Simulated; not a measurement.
# S_O in Al₂O₃: formation energy and charge states

S on an O site (S_O) in Al₂O₃ (R3̄c), in a supercell of 80 atoms. The energies are PBEsol results of an electronic-structure code. Formation energies are given with chemical potentials of the pure elements. For O that is the O-rich limit. Other conditions shift all charge states alike, by an amount that depends on the compounds of S too. Each straight piece belongs to one charge state, whose charge is the slope; dots mark the transition levels.

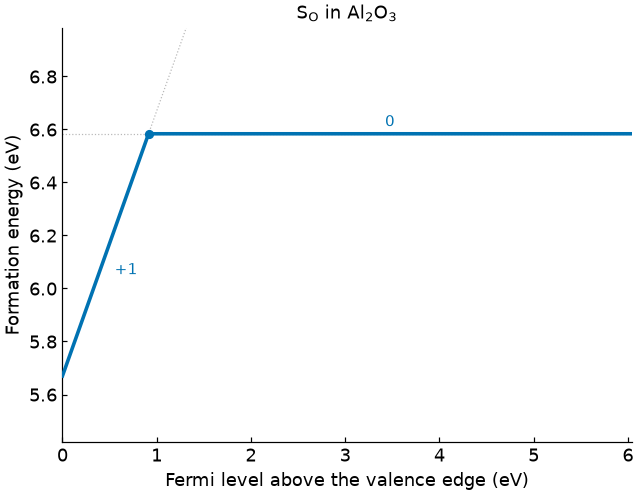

## Exercises

1. Which charge state is the lowest with the Fermi level 4.8 eV above the valence edge, and what does the defect cost there?
2. Where is the level ε(+1/0)?
3. Does it act as a donor or an acceptor when the Fermi level is in the middle of the gap?

## Answers

1. 0, at 6.58 eV.
2. 0.91 eV above the valence edge, which is 5.12 eV below the conduction edge.
3. Neither: it is neutral there.

Charge states from +1 to −1 were run. In charge state −1 carriers would sit in a band of the host, so it is left out. Charged states carry corrections for the periodic images and the potential's zero, of up to 0.37 eV. The gap of 6.04 eV is that of PBEsol, which is as a rule too small; with a hybrid functional levels can move by an eV or more too. S is taken from the pure element. If one of its compounds is more stable under these conditions, the defect costs more, by the same amount in every charge state.

Values given without a source come from calculations.

Measured cost of this study's runs, whether or not they are used above, all on 4 threads of Arm Neoverse V1, shared host:

| run | level | formula | atoms | charge | k-mesh | cutoff | runs | wall time |
| --- | --- | --- | --- | --- | --- | --- | --- | --- |
| relaxation of atoms | PBEsol, spin-polarised | Al32SO47 | 80 | -1 | 1×1×1 | 420 eV | 1 | 1.8 min |
| relaxation of atoms | PBEsol | Al32SO47 | 80 | 0 | 1×1×1 | 420 eV | 1 | 51 s |
| relaxation of atoms | PBEsol, spin-polarised | Al32SO47 | 80 | +1 | 1×1×1 | 420 eV | 1 | 2.3 min |
| relaxation of atoms and bands | PBEsol | Al2O3 | 10 | 0 | 2×2×2 | 420 eV | 1 | 2.7 s |
| SCF and fields at the nuclei, from a saved state | PBEsol, spin-polarised | Al32SO47 | 80 | -1 | 2×2×2 | 420 eV | 1 | 3 min |
| SCF, from a saved state | PBEsol | Al32SO47 | 80 | 0 | 2×2×2 | 420 eV | 3 | 62 to 76 s each |
| SCF and fields at the nuclei, from a saved state | PBEsol, spin-polarised | Al32SO47 | 80 | +1 | 2×2×2 | 420 eV | 1 | 2.5 min |
| SCF and bands | PBEsol | Al2O3 | 10 | 0 | 4×4×4 | 420 eV | 1 | 3.1 s |
| place-levels (post-processing) | PBEsol | Al32SO47 | 80 | 0 | – | – | 1 | 0.39 s |

Each time is that of one step. Some steps read the files of earlier runs, which need not all be listed here.
